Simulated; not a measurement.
# Relaxation around a Ge vacancy in ThGeO₄

A Ge vacancy in ThGeO₄, a crystal with space group I4₁/amd: neutral, in a supercell of 47 atoms. The atoms were relaxed with PBEsol.

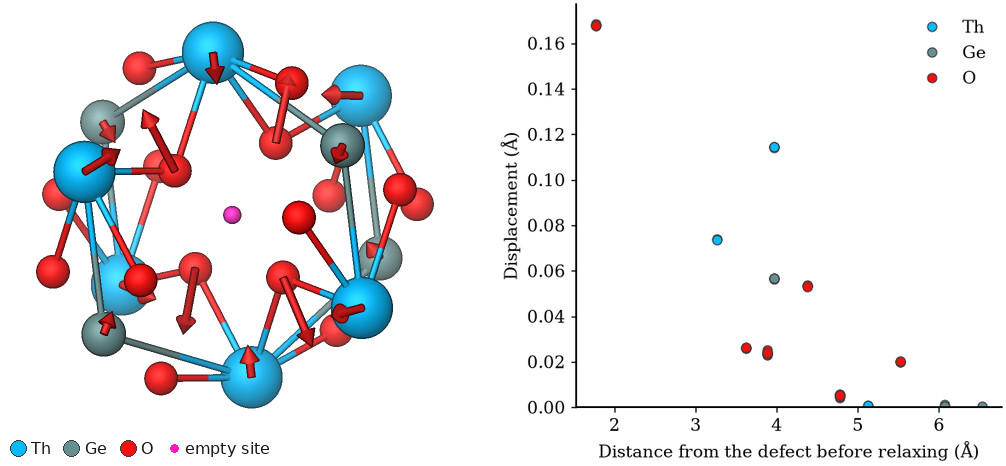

Left: the surroundings of the defect before relaxing, with arrows 9 times as long as the displacements. Right: how far each atom moves.

The nearest neighbours of the empty site are four O. Their distance from it grows from 1.76 to 1.92 Å on average. The largest displacement is 0.17 Å; beyond 4.9 Å, half the shortest distance between a defect and its periodic image, no atom moves by more than 0.03 Å.

Measured cost: 40 s on 4 threads of Arm Neoverse V1, shared host (relaxation of atoms, PBEsol, Th8Ge7O32, 47 atoms, k-mesh 1×1×1, cutoff 420 eV).
